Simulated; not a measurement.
Single-point calculation of TiSi6 (charge +1)

- system: TiSi6, charge +1, multiplicity 4
- method: UHF-MP2, frozen core/def2-TZVP

The geometry comes from this level: PBE0-D4/def2-SVP.

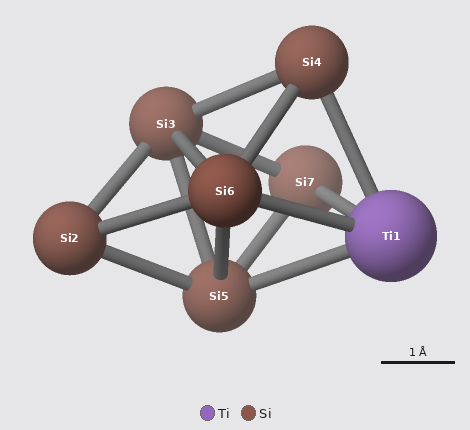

The structure as given in the input (ball-and-stick view, seen at a tilt; atoms are numbered from 1 in the order of the input). Sticks mark near contacts.

**Input file**
```yaml
crystal:
  periodic: [false, false, false]
  atoms:
    - {symbol: Ti, position_ang: [1.180193, -0.385478, -1.808542]}
    - {symbol: Si, position_ang: [0.289155, 0.097515, 2.505087]}
    - {symbol: Si, position_ang: [-1.290378, 0.339715, 0.722879]}
    - {symbol: Si, position_ang: [-0.588208, 1.486390, -1.281229]}
    - {symbol: Si, position_ang: [0.537416, -1.341923, 0.560402]}
    - {symbol: Si, position_ang: [1.077291, 1.038695, 0.405416]}
    - {symbol: Si, position_ang: [-1.205459, -1.234925, -1.104014]}
basis:
  gaussian: {orbitals: def2-TZVP, initial_orbitals: start.molden}
total_charge: 1
magnetization: {spin_polarized: true, initial_magnetization: 3}
correlation: {method: mp2}
scf: {omitted_lower_state_checks: [starts]}
output: {orbitals: {seedname: orbitals}}
```

Machine: 4 threads of Arm Neoverse V1, 23 GiB of memory available, shared host.

Launch command:
```bash
dft run in.yaml --threads 4 --pin off --events-out ev --progress --plain --max-ram 4787MiB
```

**What the program printed**
```
Functional definition: HF
  name "HF"
  cite "Fock, Z. Phys. 61, 126 (1930) doi:10.1007/BF01340294"
  parent pbe
  exchange = exact_x
  correlation = 0
these checks for a lower state are left out or cut short: starts
1741 factors; integrals over basis functions are off by at most 9.0e-4 eV
mean field evaluation 1: about -70249.2357 eV, gradient 3.1e1 eV
mean field evaluation 2: about -70251.1295 eV, gradient 2.6e0 eV
mean field evaluation 4: about -70251.6377 eV, gradient 4.2e-1 eV
mean field evaluation 8: about -70252.3993 eV, gradient 9.1e-3 eV
mean field -70252.39927160 eV, -2581.7280544449 hartree, gradient 2.5e-6 eV, S^2 4.371791; 0 other end points of the search recorded, 0 dependent functions left out
35 core orbitals not correlated: weight in the atoms' cores, before any rotation towards them, 1.000 or more for the frozen orbitals, at most 0.000 for the correlated occupied ones
reference -70252.39927160 eV, -2581.7280544449 hartree; 19, 16 occupied and 213, 216 virtual orbitals, 1741 factors
second order -25.55352170 eV of doubles, -0.00000000 eV of singles
Total energy: -70277.95279330 eV, -2582.6671290466 hartree
Checks for a lower state left out: starts
```

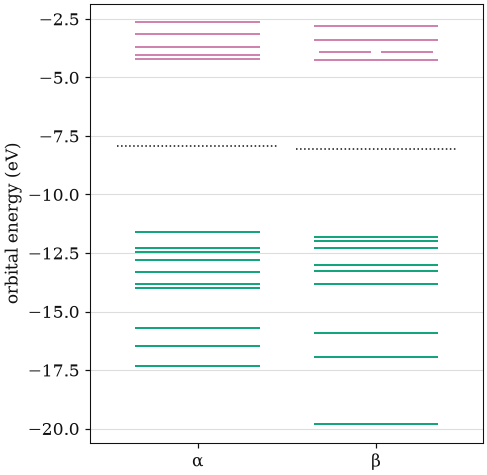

Orbital energies near the frontier for α and β spins; the dotted line parts filled from empty levels, and levels within 0.02 eV of each other stand side by side. α: highest filled −11.61 eV, lowest empty −4.21 eV, 7.40 eV apart; β: highest filled −11.82 eV, lowest empty −4.27 eV, 7.55 eV apart.

**Summary**

```csv
quantity,value
outcome,converged
total energy,−70277.9528 eV
mean-field energy,−70252.3993 eV
⟨S²⟩,4.372
SCF solution under orbital rotations,stable
HOMO (either spin),−11.61 eV
LUMO (either spin),−4.27 eV
wall time,28 s (CPU time 1.8 min)
peak memory,1.3 GiB
```

**Notes**

⟨S²⟩ is 4.37 against 3.75 for a pure state: the solution is spin-contaminated.
